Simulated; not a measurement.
# Monolayer LaGeI: surface electronic structure, part 3 of 4

How far below the vacuum do the levels of monolayer LaGeI lie, and where along the normal do they sit?

DFT, PBEsol+U, plane-wave PAW, default files, scalar-relativistic (the session's first sound run).

So far, work function, upper face (eV): step 3 (relaxing the atoms) 4.21; step 4 (layer-resolved bands, DOS and potential) 4.21.

## Step 5: With spin–orbit coupling

This step: DFT, PBEsol+U, plane-wave PAW, default files, with spin-orbit coupling.

Spin–orbit coupling splits and shifts levels of heavy atoms, so the bands are solved again with spinors.

input.yaml reads:

```yaml
crystal:
  lattice:
    - [4.4055501738, 0.0, 0.0]
    - [-2.2027750869, 3.8153183682, 0.0]
    - [0.0, 0.0, 23.3359135679]
  atoms:
    - { symbol: I, position: [0.3333333333, 0.6666666667, 0.6737205424] }
    - { symbol: La, position: [0.0, 0.0, 0.5860321142] }
    - { symbol: Ge, position: [0.6666666667, 0.3333333333, 0.5044967765] }
    - { symbol: Ge, position: [0.3333333333, 0.6666666667, 0.4955032235] }
    - { symbol: La, position: [0.0, 0.0, 0.4139678858] }
    - { symbol: I, position: [0.6666666667, 0.3333333333, 0.3262794576] }
kpoints:
  mp_grid: { grid: [12, 12, 1] }
  band_path:
    path:
      - [0.3333333333333, 0.3333333333333, 0.0]
      - [0.0, 0.0, 0.0]
      - [0.5, 0.0, 0.0]
      - [0.3333333333333, 0.3333333333333, 0.0]
    npoints: 20
scf:
  occupations: { method: fermi_dirac, width: 0.05 }
  n_extra_bands: 24
hamiltonian:
  xc: pbesol
  pseudopotentials: { kind: paw_fr }
  hubbard: [{ species: La, l: f, u_eff: 6 }]
output:
  forces: true
  write_potential: true
  volumetric_format: []
  fatbands: true
magnetization:
  noncollinear: true
  spin_orbit: true
```

Started as:

```
dft run input.yaml --threads 4 --pin off --max-ram 12288MiB --backend cpu --events-out ev --progress --plain --runs-dir out
```

Numbers of over 12 decimals in the logs are rounded to 6 here.

Log:

```text
[...]
non-collinear run that drives no moment, with spin-orbit: no starting moment large enough to seed its density (crystal.atoms[].spin), no starting occupations that ask for one, no magnetisation constraint and no magnetic field, so the semilocal B_xc is pinned to zero
Crystal: 6 atoms, lattice volume = 392.243 Å³
Basis set: ecut = 420 eV, 7727 PW (Γ), exchange–correlation on 60×60×320 points (8 copies of the dense FFT grid, shifted against one another)
Bands: 108, of which v1, the nominal top of the filled ones, is band 84 counted from 1 (83 counted from 0)
Symmetry: 12 space group operations + 12 with time reversal
[...]
k-points: 19 of 144
Projection manifold: j_resolved (fully-relativistic pseudo-atomic orbitals)
[...]
SCF iter   1: F=—  HF=-35718.075177 eV  |F-HF|=—  |Δ(HF+E_count)|=         —  Δρ=1.53e-2  dr2=6.56e0  dr2_m=0.00e0 (ungated)  ethr=3.10e-3  |M|=0.00e0 ∫|m|=0.00e0 μB  |m|>n=0.0e0 m-floor=0.0e0 τ_xc=0.0e0  β_m=0.30  ⟨swp⟩=8.2  Hψ=10086  notcnv=0  defer=124
[...]
SCF iter  10: F=-35716.892122 eV  HF=-35716.892122 eV  |F-HF|=4.02e-8  |Δ(HF+E_count)|=   7.89e-8  Δρ=2.30e-6  dr2=5.64e-8  dr2_m=0.00e0 (ungated)  ethr=1.19e-10  |M|=0.00e0 ∫|m|=0.00e0 μB  |m|>n=0.0e0 m-floor=0.0e0 τ_xc=0.0e0  ⟨swp⟩=34.6  Hψ=21506  notcnv=0
SCF 1 converged in 10 iterations: F = -35716.892122 eV  dr2 = 5.64e-8
[...]
SCF converged after 10 iterations
Magnetization: |M| = 0.0000 μB,  M = (+0.0000, +0.0000, +0.0000) μB
Absolute magnetization: 0.0000 μB (∫|m|)
  site 0: m = (+0.0000, +0.0000, +0.0000) μB, |m| = 0.0000 μB  (R = 1.35 Å)
  site 1: m = (+0.0000, +0.0000, +0.0000) μB, |m| = 0.0000 μB  (R = 1.31 Å)
  site 2: m = (+0.0000, +0.0000, +0.0000) μB, |m| = 0.0000 μB  (R = 1.05 Å)
  site 3: m = (+0.0000, +0.0000, +0.0000) μB, |m| = 0.0000 μB  (R = 1.05 Å)
  site 4: m = (+0.0000, +0.0000, +0.0000) μB, |m| = 0.0000 μB  (R = 1.31 Å)
  site 5: m = (+0.0000, +0.0000, +0.0000) μB, |m| = 0.0000 μB  (R = 1.35 Å)
Free energy (F): -35716.892122 eV
[...]
Internal energy: -35716.874735 eV  (E = F + TS)
E sigma→0 (E₀):  -35716.883428 eV
Entropy (-TS):   -0.017387 eV (-2.898 meV/atom)
Fermi energy:    2.489697 eV
[...]
--- Hubbard shell moments (per corrected site; Tr N, ν in electrons; μ in μ_B) ---
  shell 0: Tr N=0.0677  μ_S=(+0.0000, +0.0000, +0.0000)  μ_L=(-0.0000, +0.0000, +0.0000)  μ=(-0.0000, +0.0000, +0.0000)  ν=0.0006 along (+0.000, -0.000, +1.000)
  shell 1: Tr N=0.0677  μ_S=(+0.0000, +0.0000, +0.0000)  μ_L=(+0.0000, +0.0000, -0.0000)  μ=(+0.0000, +0.0000, -0.0000)  ν=0.0006 along (-0.000, +0.000, +1.000)
--- Forces (eV/Å), atoms counted from 1 ---
  atom   1  I      0.00000000    -0.00000000     0.11292148
  atom   2  La     0.00000000     0.00000000     0.04639906
  atom   3  Ge    -0.00000000     0.00000000     0.00541062
  atom   4  Ge    -0.00000000     0.00000000    -0.00541062
  atom   5  La     0.00000000     0.00000000    -0.04639906
  atom   6  I      0.00000000     0.00000000    -0.11292148
  max |Σ_I F_I| component: 3.59e-17 eV/Å
--- Band table (eV; the first three rows and the last of 19) ---
  k-point 0: bands = [... 80 lower, 0.3265, 0.3265, 2.1808, 2.1808, 2.1886, 2.1886, 2.3167, 2.3167, ... 20 higher]
  k-point 1: bands = [... 80 lower, 0.7850, 0.7850, 2.0102, 2.0102, 2.4551, 2.4551, 2.5396, 2.5396, ... 20 higher]
  k-point 2: bands = [... 80 lower, 1.2148, 1.2148, 2.0175, 2.0175, 2.6279, 2.6279, 2.9636, 2.9636, ... 20 higher]
  k-point 18: bands = [... 80 lower, 0.6526, 0.6526, 3.2906, 3.2906, 3.4072, 3.4072, 3.8837, 3.8837, ... 20 higher]
Occupation matrices written to <dir>
```

It took 4.6 min on 4 threads of AMD EPYC 9R14 (Zen 4), shared host; peak memory 6.8 GiB.

This step gave:

```yaml
free_energy: -35716.8921 eV
energy_at_zero_smearing: -35716.8834 eV
smearing_term_ts: 0.01739 eV
fermi_energy: 2.490 eV
work_function_upper_face: 4.185 eV
work_function_lower_face: 4.185 eV
```

Electronic bands along the path, in eV, zero at the Fermi level; # counts the bands kept:

| point | #17 | #18 | #19 | #20 | #21 | #22 | #23 | #24 |
| --- | --- | --- | --- | --- | --- | --- | --- | --- |
| K | 0.80 | 0.80 | 0.92 | 0.92 | 1.39 | 1.39 | 2.28 | 2.28 |
| Γ | -0.31 | -0.31 | -0.30 | -0.30 | -0.17 | -0.17 | 1.06 | 1.06 |
| M | -1.46 | -1.46 | 1.18 | 1.18 | 2.00 | 2.00 | 2.39 | 2.39 |
| K | 0.80 | 0.80 | 0.92 | 0.92 | 1.39 | 1.39 | 2.28 | 2.28 |

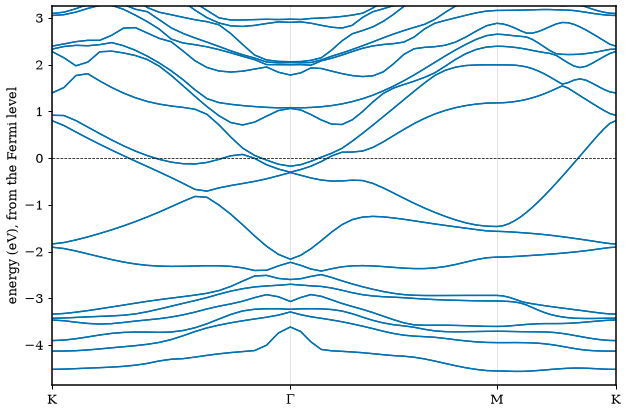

Electronic bands along the path.

Side by side:

```csv
quantity,this run,base run,difference
"work function, upper face (eV)",4.185,4.2108,-0.0258
"work function, lower face (eV)",4.185,4.2108,-0.0258
```

Of the bands kept, 6 cross the Fermi level on this path (spinor bands, one electron each).

## Step 6: Before relaxation

This step: DFT, PBEsol+U, plane-wave PAW, default files, scalar-relativistic.

The unrelaxed cell shows how much of the result comes from relaxation.

input.yaml reads:

```yaml
crystal:
  lattice:
    - [4.405550174, 0.0, 0.0]
    - [-2.202775087, 3.815318368, 0.0]
    - [0.0, 0.0, 23.3359135679]
  atoms:
    - { symbol: I, position: [0.333333333, 0.666666667, 0.678606969] }
    - { symbol: La, position: [0.0, 0.0, 0.587875498] }
    - { symbol: Ge, position: [0.666666667, 0.333333333, 0.50471554] }
    - { symbol: Ge, position: [0.333333333, 0.666666667, 0.49528446] }
    - { symbol: La, position: [0.0, 0.0, 0.412124502] }
    - { symbol: I, position: [0.666666667, 0.333333333, 0.321393031] }
kpoints:
  mp_grid: { grid: [12, 12, 1] }
scf:
  occupations: { method: fermi_dirac, width: 0.05 }
  n_extra_bands: 12
hamiltonian:
  xc: pbesol
  pseudopotentials: { kind: paw }
  hubbard: [{ species: La, l: f, u_eff: 6 }]
output:
  forces: true
  write_potential: true
  volumetric_format: []
  efg: { contact_densities: true }
  dos:
    projected: true
    de: 0.05
    e_range: [-30, 12]
    method: { smearing: { sigma: 0.15, scheme: gaussian } }
  eigenstates:
    kpoints:
      - [0.33333333, 0.33333333, 0.0]
      - [0.31666667, 0.31666667, 0.0]
      - [0.3, 0.3, 0.0]
      - [0.28333333, 0.28333333, 0.0]
      - [0.26666667, 0.26666667, 0.0]
      - [0.25, 0.25, 0.0]
      # [... 40 more points ...]
      - [0.36666667, 0.26666667, 0.0]
      - [0.35, 0.3, 0.0]
    e_range: [-8.0, 4.0]
    unfold:
      supercell_matrix: [[1, 0, 0], [0, 1, 0], [0, 0, 1]]
      layers:
        axis: 3
        edges: [0.149983, 0.433844, 0.433944, 0.566056, 0.566156, 0.850017]
```

Log:

```text
[...]
Crystal: 6 atoms, lattice volume = 392.243 Å³
Basis set: ecut = 420 eV, 7727 PW (Γ), exchange–correlation on 60×60×320 points (8 copies of the dense FFT grid, shifted against one another)
Bands: 54, of which v1, the nominal top of the filled ones, is band 42 counted from 1 (41 counted from 0)
Symmetry: 12 space group operations
[...]
k-points: 19 of 144
[...]
SCF iter   1: F=—  HF=-35701.403792 eV  |F-HF|=—  |Δ(HF+E_count)|=         —  Δρ=1.51e-2  dr2=5.81e0  ethr=3.10e-3  ⟨swp⟩=10.6  Hψ=4403  notcnv=0  defer=17
[...]
SCF iter   9: F=-35700.318920 eV  HF=-35700.318920 eV  |F-HF|=1.49e-8  |Δ(HF+E_count)|=   1.32e-7  Δρ=4.51e-6  dr2=8.00e-8  ethr=1.19e-10  ⟨swp⟩=32.5  Hψ=11890  notcnv=0
SCF 1 converged in 9 iterations: F = -35700.318920 eV  dr2 = 8.00e-8
[...]
WARN: The input density's exchange-correlation potential varies sharply where the density is thin. Do not read a vacuum level from v_tot or v_xc, or from such a field of the output density. On a cell that repeats whose density bears no net charge and no dipole along the vacuum's axis use v_es (v_loc + v_h of the components); under efield.dipole_correction with no amplitude use v_es + v_field, which holds any external [...]
SCF converged after 9 iterations
Free energy (F): -35700.318920 eV
[...]
Internal energy: -35700.301360 eV  (E = F + TS)
E sigma→0 (E₀):  -35700.310140 eV
Entropy (-TS):   -0.017560 eV (-2.927 meV/atom)
Fermi energy:    2.477921 eV
[...]
--- Forces (eV/Å), atoms counted from 1 ---
  atom   1  I      0.00000000    -0.00000000    -0.19714889
  atom   2  La     0.00000000    -0.00000000     0.02660273
  atom   3  Ge     0.00000000    -0.00000000    -0.03368745
  atom   4  Ge    -0.00000000     0.00000000     0.03368745
  atom   5  La     0.00000000     0.00000000    -0.02660273
  atom   6  I      0.00000000     0.00000000     0.19714889
  max |Σ_I F_I| component: 2.78e-17 eV/Å
[...]
atom   1  I  V_zz =    +1.322885   η = 0.0000   by run symmetry: allowed
            electrostatic potential = -8881.972637 V   contact ρ = 1601677.290564 e/Å³
  atom   2  La V_zz =    -2.412811   η = 0.0000   by run symmetry: allowed
            electrostatic potential = -9864.404311 V   contact ρ = 2244022.881509 e/Å³
  atom   3  Ge V_zz =    -9.733213   η = 0.0000   by run symmetry: allowed
            electrostatic potential = -4315.267545 V   contact ρ = 209857.795738 e/Å³
  atom   4  Ge V_zz =    -9.733213   η = 0.0000   by run symmetry: allowed
            electrostatic potential = -4315.267545 V   contact ρ = 209857.795738 e/Å³
  atom   5  La V_zz =    -2.412811   η = 0.0000   by run symmetry: allowed
            electrostatic potential = -9864.404311 V   contact ρ = 2244022.881509 e/Å³
  atom   6  I  V_zz =    +1.322885   η = 0.0000   by run symmetry: allowed
            electrostatic potential = -8881.972637 V   contact ρ = 1601677.290564 e/Å³
--- Band table (eV; the first three rows and the last of 19) ---
  k-point 0: bands = [... 38 lower, 0.0823, 0.0823, 0.1761, 2.0689, 2.2829, 2.2829, 3.4750, 3.4750, ... 8 higher]
  k-point 1: bands = [... 38 lower, -0.0817, -0.0431, 0.7632, 1.9448, 2.4904, 2.5261, 3.1847, 3.5193, ... 8 higher]
  k-point 2: bands = [... 38 lower, -0.2564, 0.0042, 1.2084, 1.9795, 2.5947, 2.9742, 3.3504, 3.6780, ... 8 higher]
  k-point 18: bands = [... 38 lower, -1.0068, 0.5539, 0.5539, 3.3111, 3.3111, 3.9246, 4.6880, 4.6880, ... 8 higher]
Occupation matrices written to <dir>
```

Wall time 16 s (4 threads); peak memory 2 GiB; 59 s of CPU time.

This step gave:

- free energy: -35700.3189 eV
- energy at zero smearing: -35700.3101 eV
- smearing term TS: 0.01756 eV
- Fermi energy: 2.478 eV
- DOS at the Fermi level: 1.999 states/eV/cell
- work function, upper face: 4.238 eV
- work function, lower face: 4.238 eV

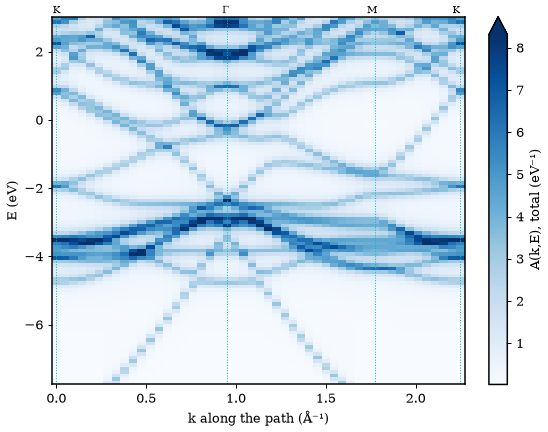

A(k,E), total over k along the path and E. Zero: Fermi level.

Peaks of A(k,E) at the labelled points: for each region the eleven nearest the zero at most, each over 6 % of that point's highest, and the highest may be left out; weight and spread sum the levels within three half widths or 0.3 eV, so near peaks share levels. Peaks of the spectral function, the first 40 of 86 rows:

```csv
point,weight on,E (eV),A (1/eV),weight near the peak,rms spread of levels (eV)
K,total,-4.72,3.427,1,0
K,total,-4.02,7.273,3,0.114
K,total,-3.78,5.355,6,0.229
K,total,-3.52,9.906,4,0.117
K,total,-1.92,6.444,2,0
K,total,0.84,6.517,2,0
K,total,1.44,3.544,1,0
K,total,2.22,7.299,3,0.093
K,total,2.38,4.977,3,0.093
K,total,2.9,6.848,2,0
K,top,-4.72,0.554,0.139,0
K,top,-4.02,3.517,1.47,0.114
K,top,-3.78,2.573,2.83,0.229
K,top,-3.52,4.522,1.852,0.118
K,top,-1.92,1.129,0.344,0
K,top,0.84,1.727,0.527,0
K,top,1.44,1.009,0.282,0
K,top,2.22,2.28,0.99,0.096
K,top,2.4,1.787,0.99,0.096
K,top,2.9,2.61,0.763,0
K,middle,-4.72,2.317,0.723,0
K,middle,-3.5,0.91,0.295,0.065
K,middle,-1.92,4.181,1.311,0
K,middle,0.84,3.057,0.944,0
K,middle,1.44,1.525,0.436,0
K,middle,2.22,2.734,1.017,0.082
K,middle,2.9,1.623,0.472,0
Γ,total,-3.86,3.641,1,0
Γ,total,-3.46,4.074,1,0
Γ,total,-3.08,7.724,4,0.122
Γ,total,-2.86,7.814,4,0.122
Γ,total,-2.38,8.675,3,0.044
Γ,total,-0.4,4.502,3,0.101
Γ,total,-0.2,7.074,3,0.101
Γ,total,1,6.636,2,0
Γ,total,1.84,7.867,4,0.094
Γ,total,2,8.126,4,0.094
Γ,total,2.82,10.21,4,0.064
Γ,top,-3.86,1.662,0.487,0
Γ,top,-3.46,0.736,0.127,0
```

The DOS has structure finer than the step of the table below, so its rows give means over 2 eV, whole bins alone (the curve runs from -26.6 to 2.58 eV). Peaks (eV: height): total -24.4: 53.2, -17.2: 27.2, -13.2: 12.4, -3.8: 10.4; I 5p -3.5: 7.67; La 5d -3.8: 1.39, -1.1: 1.45, -0.5: 1.43, 1.1: 3.50; Ge 4p -3.8: 1.80, -3.3: 1.29, -2.4: 2.26, -1.6: 1.14; Ge 4s -9.7: 1.08, -8.1: 0.829, -7.5: 0.464, 1.1: 0.416.

* holds the states left over by the projection beside any projected weight of its own. Table of DOS by E, zero at the Fermi level; means over each step; 7 of 11 lines; values in states/eV/cell:

```
E (eV)   total     I 5p    La 5d    Ge 4p    Ge 4s    La 6s   La 6p*
   -24   10.00   2.8e-5  0.00202  0.00329  0.00141   4.6e-4        0
   -22       0        0        0        0        0        0        0
   -20       0        0        0        0        0        0        0
   -18    5.60   0.0343   0.0188    0.106   0.0271   0.0187        0
   -16   0.405  0.00187   8.2e-4  0.00304   1.2e-4   5.3e-4        0
   -14    1.95  0.00107   0.0729  0.00121   5.5e-4   0.0636   0.0536
   -12  0.0928   7.9e-5  0.00315  0.00126   0.0316  0.00827  0.00404
   -10   0.954   4.9e-4   0.0966    0.132    0.609   0.0609   0.0491
    -8   0.636  0.00108   0.0757    0.183    0.346   0.0104   0.0147
    -6   0.311  0.00164   0.0376   0.0984    0.165  0.00245  0.00316
    -4    6.34     4.26    0.754    0.900   0.0605    0.231   0.0856
    -2    2.90    0.844    0.755     1.08   0.0969   0.0239   0.0670
     0    1.90    0.134     1.09    0.419    0.133   0.0231   0.0613
```

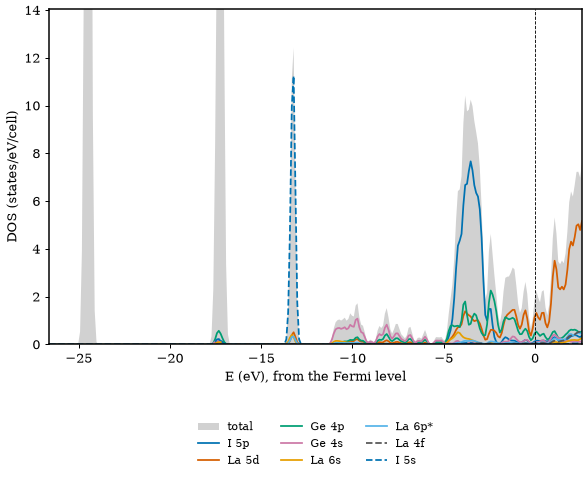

DOS against E. The peaks of deep states run off the scale.

Simulated valence spectra by photon energy, shown to 13 eV, since a deeper line would dwarf them at some energies; the 100 % can be that line's tail at the edge; this run's widths, added to any smearing of the DOS itself: Gaussian 0.35 eV, Lorentzian 0.1 eV plus 0.03 an eV of depth. Table of intensity by binding energy, zero at the Fermi level; values in % of the maximum within 13 eV:

| binding energy (eV) | 21.2 eV | 60 eV | 1486.7 eV | 5950 eV |
| --- | --- | --- | --- | --- |
| -1 | 0.615 | 0.812 | 0.791 | 0.596 |
| 0 | 10.5 | 8.32 | 7.49 | 4.37 |
| 1 | 28.4 | 21.1 | 21.8 | 13.6 |
| 2 | 19.9 | 15.7 | 18.1 | 12.6 |
| 3 | 70.6 | 72.9 | 70.7 | 70.1 |
| 4 | 78.0 | 76.5 | 78.3 | 77.3 |
| 5 | 7.05 | 7.66 | 8.66 | 8.18 |
| 6 | 2.40 | 3.78 | 4.77 | 4.63 |
| 7 | 2.36 | 4.16 | 5.69 | 5.61 |
| 8 | 3.32 | 6.01 | 8.85 | 8.96 |
| 9 | 1.68 | 3.61 | 5.16 | 5.28 |
| 10 | 3.44 | 7.52 | 11.8 | 12.9 |
| 11 | 0.996 | 4.96 | 7.46 | 8.74 |
| 12 | - | 4.04 | 5.23 | 6.64 |

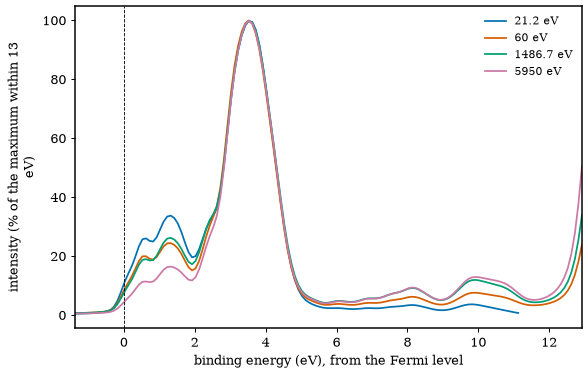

Intensity, plotted against binding energy.

From the Fermi level. Table of planar mean, electrostatic potential by z:

```csv
z (Å),"planar mean, electrostatic potential (eV)"
0,4.24
1,4.24
2,4.24
3,4.24
4,4.24
5,4.21
6,3.69
7,-1.43
8,-2.63
9,-5.94
10,-7.70
11,-5.23
12,-8.97
13,-4.72
14,-8.40
15,-2.27
16,-1.42
17,2.71
18,4.16
19,4.23
20,4.24
21,4.24
22,4.24
23,4.24
```

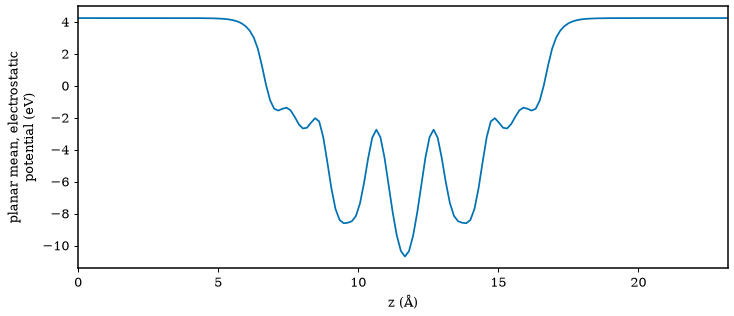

Planar mean, electrostatic potential against z.

Spectra as before, but with a recipe of its own (widths, and in some runs the light), which changes peak heights and what is resolved: Gaussian 0.35 eV, Lorentzian 0.1 eV plus 0.03 times the binding energy, unpolarised light, analyser at 45°, emission 45° from the normal, Fermi edge at 300 K; some photon energies differ too.

Levels are drawn here with a half width of 0.1 eV, so heights of A(k,E) don't compare between steps with other widths.

Side by side:

| quantity | this run | base run | difference |
| --- | --- | --- | --- |
| work function, upper face (eV) | 4.2383 | 4.2108 | 0.0275 |
| work function, lower face (eV) | 4.2383 | 4.2108 | 0.0275 |
| DOS at the Fermi level (states/eV/cell) | 1.9989 | 1.9663 | 0.0326 |

(Part 3 of 4 ends here.)

[Logs are printed without paths, hosts, clocks, repeated set-up lines and the standing remarks that a program may print on its own settings, such as how far it seeks lower states.]

[Hosts, paths, dates, database ids (printed as entryN), source tags and the programs' standing remarks are cut or masked in the printed files.]

[Maps of the electrostatic potential energy from the program leave out the sawtooth potential of an applied field or a dipole correction, so their vacuum need not be flat; work functions include it.]
